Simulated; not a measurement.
# BP (F-43m):P_B, thermodynamic levels from a 54-atom cell, part 2 of 2

Charge states of P_B in BP (F-43m), set against the band edges. Model: a cell of 54 host atoms with 1 B taken out and 1 P put in.

Place-levels on r2SCAN runs: charge-transition levels and formation energies with image-charge correction and potential alignment at the atomic sites; PAW set soft_1.

So far. Step 3 (Levels against the band edges, r2SCAN): Under r2SCAN the gap is 1.41 eV, (+2/+1) 0.61, (+1/0) 1.10, (0/−1) 1.49 (outside the gap) (with band filling), (−1/−2) 1.45 (outside the gap) (with band filling) eV.

## (3) Levels against the band edges, r2SCAN (continued)

Levels between the charges placed, in eV above the valence top:

|  | gap (eV) | (+2/+1) | (+1/0) | (0/−1) | (−1/−2) |
| --- | --- | --- | --- | --- | --- |
| r2SCAN | 1.41 | 0.61 | 1.10 | 1.49 | 1.45 |

Corrections by state:

| charge | moment (μB) | image terms and alignment (eV) | band filling (eV) | ε used | over the lowest of its charge, as the program ranks them, band filling apart (eV) |
| --- | --- | --- | --- | --- | --- |
| +2 | 0.0 | 1.286 | - | 9.42 | 0.000 |
| +1 | 1.0 | 0.435 | - | 9.42 | 0.000 |
| 0 | 0.0 | 0.000 | - | - | 0.000 |
| −1 | 1.0 | -0.031 | -0.551 | 9.42 | 0.000 |
| −2 | 0.0 | 0.340 | -1.604 | 9.42 | 0.000 |
| 0 | 2.0 | 0.000 | - | - | 0.466 |
| −2 | 2.0 | 0.304 | - | 9.42 | 0.099 |

The charged structures listed were also run neutral, and place-levels reads from each pair, by the potential or the spins, how wide the charge is by which they differ; that can be the carrier of either run.

| charge | rms radius (Å) | spread where it is widest against the cell (Å) | wide from (Å) | reading |
| --- | --- | --- | --- | --- |
| +2 | 3.7 | 2.13 | 1.36 | wide |
| +1 | 3.9 | 2.25 | 1.36 | wide |
| −1 | 2.7 | 1.57 | 1.36 | wide |
| −2 | 2.9 | 1.70 | 1.36 | wide |

The neutral runs of these pairs need not share the spin of the lowest neutral state, and very wide values only mean spread over the cell.

From the program's caveats on the states, each cut to its opening words:

- charge +2: it parts from the run at its places by a charge that spreads by about 2.1 Å along one vector (1.4 Å or more is wide), by its potential at epsilon 9.31, taken [...]
- charge +2: its alignment with the host at atomic sites is doubtful: the mean over the far sites moves by -0.1701 eV from their farther parts to their nearer, more than [...]
- charge +1 (1 μB): it parts from the run at its places by a charge that spreads by about 2.2 Å along one vector (1.4 Å or more is wide), by its potential at epsilon 9.31, taken [...]
- charge +1 (1 μB): its alignment with the host at atomic sites is doubtful: the mean over the far sites moves by -0.1142 eV from their farther parts to their nearer, more than [...]
- charge +1 (1 μB), −1 (1 μB), 0 (2 μB), −2 (2 μB): flagged: stability check not made
- charge 0: its alignment with the host at atomic sites is doubtful: the mean over the far sites moves by -0.0820 eV from their farther parts to their nearer, more than [...]
- charge −1 (1 μB): it parts from the run at its places by a charge that spreads by about 1.6 Å along one vector (1.4 Å or more is wide), by its potential at epsilon 9.31, taken [...]
- charge −1 (1 μB): a band-filling correction moves a carrier to the host's band edge, which changes its energy by -0.551 eV
- charge −1 (1 μB), −2, 0 (2 μB), −2 (2 μB): filled levels lie above empty ones at the fixed electron count
- charge −2: it parts from the run at its places by a charge that spreads by about 1.7 Å along one vector (1.4 Å or more is wide), by its potential at epsilon 9.31, taken [...]
- charge −2: a band-filling correction moves a carrier to the host's band edge, which changes its energy by -1.604 eV
- charge 0 (2 μB): its moments are held at its close (magnetization.spin_locking), by a field of 0.173 eV a Bohr magneton, and its energy and levels are of the state that this [...]
- charge −2 (2 μB): it parts from the run at its places by a charge that spreads by about 1.9 Å along one vector (1.4 Å or more is wide), by its potential at epsilon 9.31, taken [...]

Chemical potentials of the elements' reference phases, run alike. Formation energy by charge state (elemental references; gap 1.41 eV):

| charge | at valence top (eV) | at conduction bottom (eV) | correction included (eV) |
| --- | --- | --- | --- |
| +2 | 2.21 | 5.03 | 1.29 |
| +1 | 2.83 | 4.23 | 0.44 |
| 0 | 3.93 | 3.93 | 0.00 |
| −1 | 5.42 | 4.01 | -0.58 |
| −2 | 6.87 | 4.06 | -1.26 |

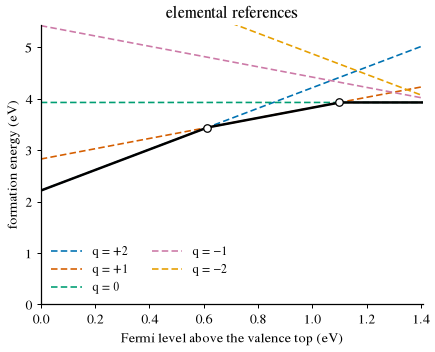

Formation energy against Fermi level; the thick line follows the lowest charge state and circles mark the transition levels.

## (4) place-levels, PBEsol

PBEsol on the same structure is run to see how far the result rests on the functional, though not on the errors that semilocal functionals share.

The input, qm2.pbesol/input.yaml:

```yaml
crystal:
  checkpoint: "../qm2.relax.run"
  host: checkpoint
total_charge: -2
basis:
  ecutwfc: 420
  xc_grid: 2
hamiltonian:
  xc: pbesol
  pseudopotentials: { kind: paw, paw: { folder: soft_1 }, xc_functional: pbe }
kpoints:
  mp_grid: { grid: [2, 2, 2], shift: [0.5, 0.5, 0.5] }
scf:
  occupations: { method: fermi_dirac, width: 0.01 }
  max_iter: 100
output:
  forces: true
  eigenvalues: true
  charged_corrections:
    epsilon: 9.31
    static_epsilon: 9.42
    defect_position: [0.666667, 0.333333, 0.666667]
  eigenstates: { localisation: true }
  populations: true
checkpoint:
  write: "../qm2.pbesol.run"
  compress: false
  write_wavefunctions: false
  write_every: 100000
```

It took 55 s on 4 threads of Arm Neoverse N1, shared host; peak memory 2.1 GiB.

The input, levels.pbesol.yaml:

```yaml
host:
  run: host.pbesol.run
states: [qm2.pbesol.run, qm1_M1.pbesol.run, q0.pbesol.run, qp1_M1.pbesol.run, qp2.pbesol.run, qm2_M2.pbesol.run, q0_M2.pbesol.run]
geometry_from:
  qm2.pbesol.run: qm2.relax.run
  qm1_M1.pbesol.run: qm1_M1.relax.run
  q0.pbesol.run: q0.relax.run
  qp1_M1.pbesol.run: qp1_M1.relax.run
  qp2.pbesol.run: qp2.relax.run
  qm2_M2.pbesol.run: qm2_M2.relax.run
  q0_M2.pbesol.run: q0_M2.relax.run
  host.pbesol.run: host.relax.run
chemical_potentials:
  B:
    energy: -152.669504
    dataset: <sha256 of the dataset>
  P:
    energy: -740.035429
    dataset: "<sha256 of the dataset>"
```

Launch:

```console
dft place-levels levels.pbesol.yaml -- --threads 4 --pin off --max-ram 7536MiB
```

Numbers of over 12 decimals in the logs are rounded to 6 here.

What it wrote:

```text
(+2/+1) 0.355 eV above the valence edge, 0.772 eV under the conduction edge
(+1/0) 0.809 eV above the valence edge, 0.318 eV under the conduction edge
[...]
formation energy of charge +2: +2.065 eV with the Fermi level at the valence edge
formation energy of charge +1: +2.420 eV with the Fermi level at the valence edge
formation energy of charge 0: +3.229 eV with the Fermi level at the valence edge
formation energy of charge -1: +4.356 eV with the Fermi level at the valence edge
formation energy of charge -2: +5.483 eV with the Fermi level at the valence edge
  edges by pbesol, gap 1.127 eV; the host is sampled to repeats of 19.25 Å
[... the lines on each state left out ...]
```

Run time: 0.56 s. Hardware: 4 threads.

Under PBEsol the gap is 1.13 eV, (+2/+1) 0.36, (+1/0) 0.81, (0/−1) 1.13 (with band filling), (−1/−2) 1.13 (with band filling) eV; the stage before (r2SCAN) gave a gap of 1.41 eV and levels within 0.37 eV of these.

## (5) Cost and result

Levels between neighbouring charges, in eV above each run's own valence top:

|  | gap (eV) | (+2/+1) | (+1/0) | (0/−1) | (−1/−2) | CPU time a state at this stage (restarts are quicker than cold starts) |
| --- | --- | --- | --- | --- | --- | --- |
| r2SCAN, 2×2×2 shifted mesh | 1.41 | 0.61 | 1.10 | 1.49 | 1.45 | 4.6 min |
| PBEsol on r2SCAN structures, 2×2×2 shifted mesh | 1.13 | 0.36 | 0.81 | 1.13 | 1.13 | 5.9 min |

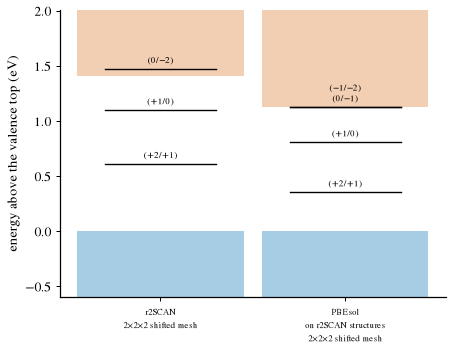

Levels between stable charges at each rung, each against its own band edges (shaded).

## (6) Results

```json
{"gap of the host": "1.41 eV (r2SCAN)", "level (plus 2/plus 1)": "0.61 eV above the valence top", "level (plus 1/0)": "1.10 eV above the valence top", "level (0/minus 1)": "1.49 eV above the valence top, past the conduction bottom, not a change between lowest states (2.04 eV above the valence top without the band-filling term)", "level (minus 1/minus 2)": "1.45 eV above the valence top, past the conduction bottom, not a change between lowest states (2.51 eV above the valence top without the band-filling term)", "lowest of the charges placed, just above the valence top (0.02 eV)": "+2", "lowest of the charges placed, just below the conduction bottom (0.02 eV)": "0", "lowest formation energy at mid-gap of the charges run, elemental references": "3.53 eV"}
```

Of the charges placed (−2, −1, 0, +1 and +2), the lowest changes at 0.61 eV (+2/+1) and 1.10 eV (+1/0) above the valence top, in a gap of 1.41 eV. (+2/+1) and (+1/0) lie nearer to a band edge than the share of the finite-size correction in them (0.85 and 0.44 eV), and that correction holds for a localised charge alone. Charges above +2 were not placed, so these runs say nothing of levels that involve them. States placed: +2 at 0 μB; +1 at 1 μB; 0 at 0 μB and 2 μB; −1 at 1 μB; −2 at 0 μB and 2 μB. Other spin states or structures, where not listed, weren't placed. The program finds carriers beyond a band edge of the host and adds a band-filling term at charge −2 (-1.60 eV) and −1 (-0.55 eV); steps to such a charge show no bound level, and a defect level inside a band would be read the same way. The program doubts the alignment of potentials for at least one state, a sign that the cell is small. Limits: r2SCAN makes the gap too small and tends to spread out bound carriers.

[Logs are printed without paths, hosts, clocks, repeated set-up lines and the standing remarks that a program may print on its own settings, such as how far it seeks lower states.]

[Hosts, paths, dates, database ids (printed as entryN), source tags and the programs' standing remarks are cut or masked in the printed files.]

[Where a table of states has a column of steps, it counts the stored structures, which are thinned; the runs took as many ionic steps or more.]

[A defect's name tells the site on which it was built; relaxed atoms can leave that site.]

[For some hosts the program warned that the k-mesh of the response run may be too coarse for force constants and the static dielectric constant; such warnings are not shown here.]
